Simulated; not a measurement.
**Single-point calculation, with input and output: C₂HClF**

- system: C₂HClF, multiplicity 2
- method: UKS PBE0-D4/def2-TZVPP

The geometry comes from this level: PBE0-D4/def2-TZVP.

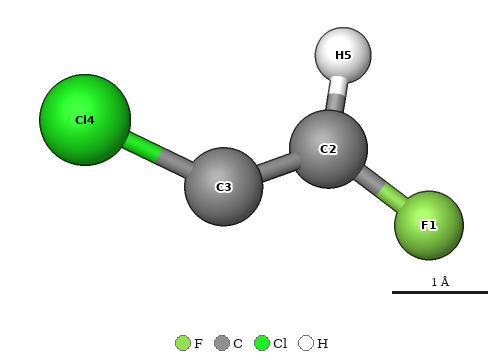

*The input geometry (ball-and-stick view, seen at a tilt; atoms are numbered from 1 in the order of the input).*

Bond lengths as drawn: C–C 1.31 Å, C–Cl 1.65 Å, C–F 1.33 Å and C–H 1.09 Å.

### The input
```yaml
crystal:
  periodic: [false, false, false]
  atoms:
    - {symbol: F, position_ang: [0.710147, -1.454116, -0.742253]}
    - {symbol: C, position_ang: [0.405772, -0.293771, -0.157801]}
    - {symbol: C, position_ang: [-0.835352, 0.065035, 0.057216]}
    - {symbol: Cl, position_ang: [-1.557978, 1.384963, 0.733323]}
    - {symbol: H, position_ang: [1.277410, 0.297888, 0.109513]}
basis:
  gaussian: {orbitals: def2-TZVPP}
magnetization: {spin_polarized: true, initial_magnetization: 1}
hamiltonian: {xc: pbe0, dispersion: d4}
output: {orbitals: {seedname: orbitals}}
```

Hardware: 2 threads of Intel Xeon @ 2.50GHz, 11 GiB of memory available, shared host.

Launched with:
```bash
dft run in.yaml --threads 2 --pin off --events-out ev --progress --plain --max-ram 4352MiB
```

### Output
```
Functional definition: PBE0
  name "PBE0"
  cite "Adamo & Barone, J. Chem. Phys. 110, 6158 (1999) doi:10.1063/1.478522"
  cite "Perdew, Burke & Ernzerhof, Phys. Rev. Lett. 77, 3865 (1996) doi:10.1103/PhysRevLett.77.3865"
  parent pbe
  parameter a = 0.25
  parameter kappa = 0.804
  parameter beta = 0.06672455060314922
  exchange = (1 - a)*pbe_x(kappa = kappa, mu = beta*pi^2/3) + a*exact_x
  correlation = pbe_c(beta = beta)
900 factors; their error is unknown
mean field evaluation 1: about -17314.7857 eV, gradient 3.1e1 eV
mean field evaluation 2: about -17310.8691 eV, gradient 4.2e1 eV
mean field evaluation 4: about -17319.6218 eV, gradient 1.7e0 eV
mean field evaluation 8: about -17319.6416 eV, gradient 2.0e-1 eV
mean field evaluation 16: about -17319.6919 eV, gradient 4.4e-3 eV
mean field -17319.69187639 eV, -636.4869367484 hartree, gradient 7.2e-5 eV, S^2 0.764755; 0 other end points of the search recorded, 0 dependent functions left out
reference -17319.69189878 eV, -636.4869375713 hartree; 20, 19 occupied and 129, 130 virtual orbitals, 900 factors
Total energy: -17319.76034124 eV, -636.4894527853 hartree
```

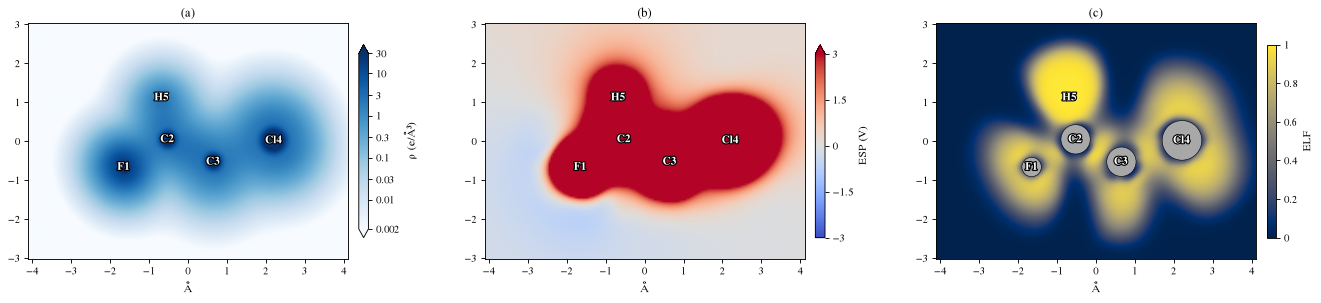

*(a) electron density; (b) electrostatic potential; (c) ELF on the molecular plane. Grey discs, where drawn, cover atomic cores.*

C–C (1.31 Å): ρ is about 2.5 e/Å³ halfway; the ELF peaks at about 0.95 between the atoms; a double or triple bond. C–Cl (1.65 Å): ρ at the midpoint is about 1.7 e/Å³; the ELF peaks at about 0.90 between the atoms, which marks a shared electron pair.

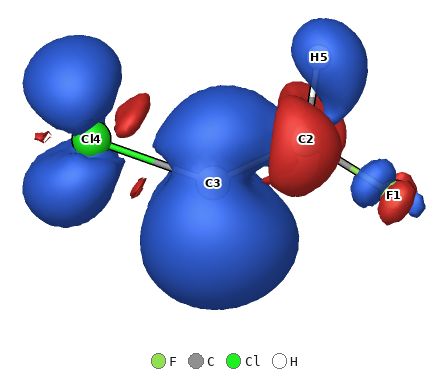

*Isosurfaces of the spin density (α minus β) at +0.02 (blue) and −0.02 e/Å³ (red), seen at a tilt.*

The unpaired spin (1 electron) lies mostly on C3 (about 0.7) and Cl4 (about 0.2), in electrons by Hirshfeld's partition.

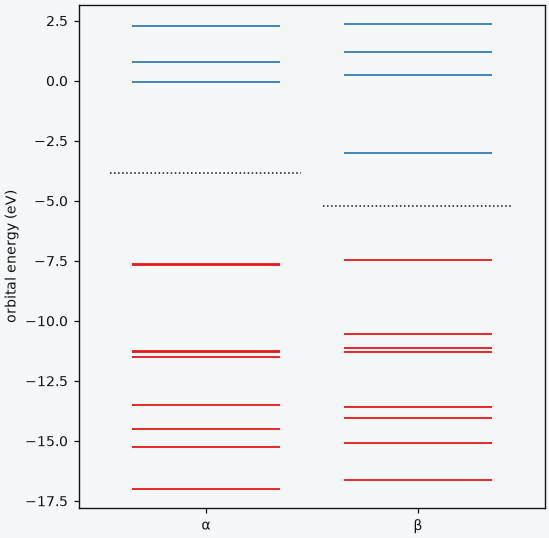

*Orbital energies near the frontier for α and β spins; the dotted line parts filled from empty levels, and levels within 0.02 eV of each other stand side by side.*

α: highest filled −7.62 eV, lowest empty −0.06 eV, 7.56 eV apart; β: highest filled −7.46 eV, lowest empty −3.01 eV, 4.45 eV apart.

### Summary

| quantity | value |
| --- | --- |
| outcome | converged |
| total energy | −17319.7603 eV |
| mean-field energy | −17319.6919 eV |
| dispersion energy | −0.0684 eV |
| ⟨S²⟩ | 0.765 |
| SCF solution under orbital rotations | stable |
| HOMO (either spin) | −7.46 eV |
| LUMO (either spin) | −3.01 eV |
| wall time | 5.5 s (CPU time 10 s) |
| peak memory | 0.36 GiB |
